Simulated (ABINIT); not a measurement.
## Cs (Im-3m): phonons and their coupling to the electrons

Aim: phonons of metallic Cs (Im-3m) and how strongly they couple to the electrons.

Calculated with ABINIT 10.8.3; DFT PBEsol, scalar-relativistic, plane waves, PseudoDojo norm-conserving pseudopotentials.

## 1. The structure

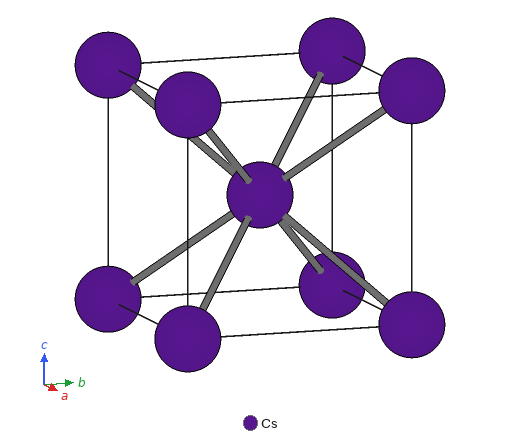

The cell as given, slightly off an axis (caesium purple). This picture shows the conventional cell, with its axes. Some periodic images of atoms are drawn too.

## 2. A probe with smearing

A first run with smearing and empty bands tells whether the crystal has a gap, which decides between fixed occupations and smearing later on.

File probe.abi:

```
# ground state
tolvrs 1.0d-08
prtden 1
prtwf 1

# basis, mesh and filling
ecut 19.0
ngkpt 4 4 4
nshiftk 1
shiftk 0.0 0.0 0.0
istwfk *1
occopt 7
tsmear 0.005
nband 10
nstep 100
diemac 9.0
prtebands 0
prtgsr 0

# cell and atoms
acell 3*1.0 Angstrom
rprim 
    -3.0335 3.0335 3.0335
    3.0335 -3.0335 3.0335
    3.0335 3.0335 -3.0335
ntypat 1
znucl 55
natom 1
typat 1
xred 
    0.0 0.0 0.0
pp_dirpath "./pseudo"
pseudos "Cs.upf"
```

Command:

```bash
$ OMP_NUM_THREADS=1 mpirun -n 4 abinit probe.abi > probe.log
```

Numbers of over 12 decimals in the logs are rounded to 6 here.

probe.abo, the main output file:

```text
[banners, grids, parts of the stress and lines that vanish by symmetry left out]
- input  file    -> probe.abi
- output file    -> probe.abo
- root for input  files -> probei
[...]
Symmetries : space group Im -3 m (#229); Bravais cI (body-center cubic)
[...]
mpw =        3043          nfft =       64000          nkpt =           8
[...]
== DATASET  1 ==================================================================
[...]
cutoff_energies: {ecut:  19.0, pawecutdg:  -1.0, }
[...]
ETOT  1  -23.364163062855    -2.336E+01 1.697E-02 7.777E-01
 ETOT  2  -23.369632712390    -5.470E-03 1.581E-04 6.716E-02
 ETOT  3  -23.369640703925    -7.992E-06 4.399E-05 3.408E-03
 ETOT  4  -23.369640836322    -1.324E-07 3.869E-05 3.969E-04
 ETOT  5  -23.369640850638    -1.432E-08 2.107E-05 3.814E-05
 ETOT  6  -23.369640854140    -3.502E-09 2.890E-05 1.390E-07
 ETOT  7  -23.369640854151    -1.160E-11 1.507E-05 1.233E-08
 ETOT  8  -23.369640854152    -9.237E-13 2.011E-05 6.513E-11
 At SCF step    8       vres2   =  6.51E-11 < tolvrs=  1.00E-08 =>converged.
[...]
sigma(1 1)=  1.25477745E-06  sigma(3 2)=  0.00000000E+00
  sigma(2 2)=  1.25477745E-06  sigma(3 1)=  0.00000000E+00
  sigma(3 3)=  1.25477745E-06  sigma(2 1)=  0.00000000E+00
[...]
convergence: {deltae: -9.237E-13, res2:  6.513E-11, residm:  2.011E-05, diffor: null, }
etotal    :  -2.33696409E+01
[...]
sigma(1 1)=  1.25477745E-06  sigma(3 2)=  0.00000000E+00
  sigma(2 2)=  1.25477745E-06  sigma(3 1)=  0.00000000E+00
  sigma(3 3)=  1.25477745E-06  sigma(2 1)=  0.00000000E+00
[...]
- sigma(1 1)=  3.69168272E-02  sigma(3 2)=  0.00000000E+00
- sigma(2 2)=  3.69168272E-02  sigma(3 1)=  0.00000000E+00
- sigma(3 3)=  3.69168272E-02  sigma(2 1)=  0.00000000E+00
[...]
fcart     -0.0000000000E+00 -0.0000000000E+00 -0.0000000000E+00
           strten      1.2547774517E-06  1.2547774517E-06  1.2547774517E-06
================================================================================

[key lines of the parts left out:]
pressure_GPa:  -3.6917E-02
```

It took 3.7 s on 4 MPI ranks of Intel Xeon Platinum 8488C (Sapphire Rapids), shared host.

Read from the output:

```yaml
volume_per_atom: 111.7 Å³
pressure: -0.03692 GPa
gap_on_the_k_mesh: 0 eV
```

No gap opens on this mesh, so smearing is kept; the printed pressure holds the stress of the finite basis too.

## 3. Relaxing the cell and atoms

The harmonic expansion needs vanishing forces, and a free crystal bears no stress, so cell and atoms are brought to rest. Stress is more sensitive to the basis than forces are: the last 3 Ha under the cutoff are smoothed with ecutsm, and the cutoff is raised above that of the later runs.

File relax.abi:

```
# relaxation
ionmov 2
optcell 2
dilatmx 1.08
ntime 40
tolmxf 1.0d-05
tolvrs 1.0d-14
prtwf 0
prtden 0
chksymtnons 0

# basis, mesh and filling
ecut 25.0
ecutsm 3.0
ngkpt 6 6 6
nshiftk 1
shiftk 0.0 0.0 0.0
istwfk *1
occopt 7
tsmear 0.01
nband 10
nstep 100
diemac 1000000.0
prtebands 0
prtgsr 0

# cell and atoms
acell 3*1.0 Angstrom
rprim 
    -3.0335 3.0335 3.0335
    3.0335 -3.0335 3.0335
    3.0335 3.0335 -3.0335
ntypat 1
znucl 55
natom 1
typat 1
xred 
    0.0 0.0 0.0
pp_dirpath "./pseudo"
pseudos "Cs.upf"
```

Command:

```bash
$ OMP_NUM_THREADS=1 mpirun -n 4 abinit relax.abi > relax.log
```

relax.abo, the main output file:

```text
[banners, grids, parts of the stress and lines that vanish by symmetry left out]
- input  file    -> relax.abi
- output file    -> relax.abo
- root for input  files -> relaxi
[...]
Symmetries : space group Im -3 m (#229); Bravais cI (body-center cubic)
[...]
mpw =        5721          nfft =      125000          nkpt =          16
[...]
== DATASET  1 ==================================================================
[...]
cutoff_energies: {ecut:  25.0, pawecutdg:  -1.0, }
[...]
ETOT  1  -23.367555110444    -2.337E+01 1.700E-02 1.154E+00
 ETOT  2  -23.371654790358    -4.100E-03 4.817E-04 5.079E-02
 ETOT  3  -23.371657134090    -2.344E-06 1.562E-04 1.521E-03
 ETOT  4  -23.371657250352    -1.163E-07 1.135E-04 3.563E-04
 ETOT  5  -23.371657259265    -8.912E-09 3.684E-05 5.913E-05
[...]
At SCF step   11       vres2   =  5.67E-15 < tolvrs=  1.00E-14 =>converged.
[...]
sigma(1 1)=  1.79785125E-06  sigma(3 2)=  0.00000000E+00
  sigma(2 2)=  1.79785125E-06  sigma(3 1)=  0.00000000E+00
  sigma(3 3)=  1.79785125E-06  sigma(2 1)=  0.00000000E+00
[...]
convergence: {deltae: -5.400E-13, res2:  5.668E-15, residm:  2.499E-05, diffor: null, }
etotal    :  -2.33716573E+01
[...]
ETOT  1  -23.371657449841    -2.337E+01 2.718E-05 5.356E-04
[...]
At SCF step    9       vres2   =  2.12E-16 < tolvrs=  1.00E-14 =>converged.
[...]
sigma(1 1)=  1.78765827E-06  sigma(3 2)=  0.00000000E+00
  sigma(2 2)=  1.78765827E-06  sigma(3 1)=  0.00000000E+00
  sigma(3 3)=  1.78765827E-06  sigma(2 1)=  0.00000000E+00
[...]
convergence: {deltae: -2.203E-12, res2:  2.123E-16, residm:  1.647E-05, diffor: null, }
etotal    :  -2.33716575E+01
[...]
ETOT  1  -23.370839465532    -2.337E+01 1.766E-02 1.521E+01
[...]
ETOT 11  -23.371675809003    -7.105E-14 1.223E-05 1.665E-14
 ETOT 12  -23.371675809002     4.619E-13 8.374E-05 5.245E-16
 At SCF step   12       vres2   =  5.25E-16 < tolvrs=  1.00E-14 =>converged.
[...]
sigma(1 1)= -4.53890164E-08  sigma(3 2)=  0.00000000E+00
  sigma(2 2)= -4.53890164E-08  sigma(3 1)=  0.00000000E+00
  sigma(3 3)= -4.53890164E-08  sigma(2 1)=  0.00000000E+00
[...]
convergence: {deltae:  4.619E-13, res2:  5.245E-16, residm:  8.374E-05, diffor: null, }
etotal    :  -2.33716758E+01
[...]
At Broyd/MD step   3, gradients are converged :
[...]
sigma(1 1)= -4.53890164E-08  sigma(3 2)=  0.00000000E+00
  sigma(2 2)= -4.53890164E-08  sigma(3 1)=  0.00000000E+00
  sigma(3 3)= -4.53890164E-08  sigma(2 1)=  0.00000000E+00
[...]
- sigma(1 1)= -1.33539097E-03  sigma(3 2)=  0.00000000E+00
- sigma(2 2)= -1.33539097E-03  sigma(3 1)=  0.00000000E+00
- sigma(3 3)= -1.33539097E-03  sigma(2 1)=  0.00000000E+00
[...]
fcart     -0.0000000000E+00 -0.0000000000E+00 -0.0000000000E+00
           strten     -4.5389016354E-08 -4.5389016354E-08 -4.5389016354E-08
================================================================================

[key lines of the parts left out:]
pressure_GPa:   1.3354E-03
Total energy (etotal) [Ha]= -2.33716758090025E+01
```

Run time: 24 s. Hardware: 4 MPI ranks; 97 s of CPU time.

Step by step:

| step | energy less that of the first step (eV) | largest force (eV/Å) | volume (Å³) |
| --- | --- | --- | --- |
| 1 | 0.0000 | 0.0000 | 111.66 |
| 2 | 0.0000 | 0.0000 | 111.64 |
| 3 | -0.0005 | 0.0000 | 108.59 |

| conventional cell, symmetrised | before | after | change |
| --- | --- | --- | --- |
| a (Å) | 6.067 | 6.011 | -0.9 % |
| b (Å) | 6.067 | 6.011 | -0.9 % |
| c (Å) | 6.067 | 6.011 | -0.9 % |
| volume (Å³/atom) | 111.66 | 108.59 | -2.7 % |

The relaxed structure:

```xyz
1
Lattice="-3.0054 3.0054 3.0054 3.0054 -3.0054 3.0054 3.0054 3.0054 -3.0054" Properties=species:S:1:pos:R:3 pbc="T T T"
Cs    0.0000    0.0000    0.0000
```

Numbers from this step:

```
volume per atom : 108.6 Å³
pressure        : 0.001335 GPa
```

The volume changes by -2.7 % in this run and stands -2.7 % from the first cell.

## 4. Self-consistent run for the response

First-order wavefunctions inherit every error of the ground state, hence the very tight tolvrs. Smearing stays on, as the first look found no gap above 0.3 eV.

File gs.abi:

```
# ground state
tolvrs 1.0d-16
prtden 1
prtwf 1

# basis, mesh and filling
ecut 19.0
ngkpt 8 8 8
nshiftk 1
shiftk 0.0 0.0 0.0
istwfk *1
occopt 7
tsmear 0.01
nband 10
nstep 100
diemac 1000000.0
prtebands 0
prtgsr 0

# cell and atoms
acell 3*1.0 Angstrom
rprim 
    -3.005437946 3.005437946 3.005437946
    3.005437946 -3.005437946 3.005437946
    3.005437946 3.005437946 -3.005437946
ntypat 1
znucl 55
natom 1
typat 1
xred 
    0.0 0.0 0.0
pp_dirpath "./pseudo"
pseudos "Cs.upf"
```

Command:

```bash
$ OMP_NUM_THREADS=1 mpirun -n 4 abinit gs.abi > gs.log
```

gs.abo, the main output file:

```text
[banners, grids, parts of the stress and lines that vanish by symmetry left out]
- input  file    -> gs.abi
- output file    -> gs.abo
- root for input  files -> gsi
[...]
Symmetries : space group Im -3 m (#229); Bravais cI (body-center cubic)
[...]
mpw =        2916          nfft =       64000          nkpt =          29
[...]
== DATASET  1 ==================================================================
[...]
cutoff_energies: {ecut:  19.0, pawecutdg:  -1.0, }
[...]
ETOT  1  -23.367744434019    -2.337E+01 1.609E-02 6.164E-01
 ETOT  2  -23.371732746429    -3.988E-03 6.613E-04 1.929E-02
 ETOT  3  -23.371734204093    -1.458E-06 3.267E-04 5.038E-04
 ETOT  4  -23.371734265841    -6.175E-08 1.410E-04 9.350E-05
 ETOT  5  -23.371734269571    -3.731E-09 9.345E-05 1.649E-05
[...]
ETOT 11  -23.371734270537     1.041E-12 2.432E-05 2.551E-16
 ETOT 12  -23.371734270538    -5.826E-13 1.805E-05 5.514E-18
 At SCF step   12       vres2   =  5.51E-18 < tolvrs=  1.00E-16 =>converged.
[...]
sigma(1 1)=  1.81864971E-07  sigma(3 2)=  0.00000000E+00
  sigma(2 2)=  1.81864971E-07  sigma(3 1)=  0.00000000E+00
  sigma(3 3)=  1.81864971E-07  sigma(2 1)=  0.00000000E+00
[...]
convergence: {deltae: -5.826E-13, res2:  5.514E-18, residm:  1.805E-05, diffor: null, }
etotal    :  -2.33717343E+01
[...]
sigma(1 1)=  1.81864971E-07  sigma(3 2)=  0.00000000E+00
  sigma(2 2)=  1.81864971E-07  sigma(3 1)=  0.00000000E+00
  sigma(3 3)=  1.81864971E-07  sigma(2 1)=  0.00000000E+00
[...]
- sigma(1 1)=  5.35065219E-03  sigma(3 2)=  0.00000000E+00
- sigma(2 2)=  5.35065219E-03  sigma(3 1)=  0.00000000E+00
- sigma(3 3)=  5.35065219E-03  sigma(2 1)=  0.00000000E+00
[...]
fcart     -0.0000000000E+00 -0.0000000000E+00 -0.0000000000E+00
           strten      1.8186497131E-07  1.8186497131E-07  1.8186497131E-07
================================================================================

[key lines of the parts left out:]
pressure_GPa:  -5.3507E-03
```

The job ended after 9.5 s (4 MPI ranks).

Read from the output:

- pressure: -0.005351 GPa

The cell stands at -0.0054 GPa, close enough for phonons.

(Part 1 of 5 ends here.)

[Host names and launcher messages were left out of these logs when they were recorded.]

[Logs are printed without paths, hosts, clocks, repeated set-up lines and the standing remarks that a program may print on its own settings, such as how far it seeks lower states.]

[Hosts, paths, dates, database ids (printed as entryN), source tags and the programs' standing remarks are cut or masked in the printed files.]
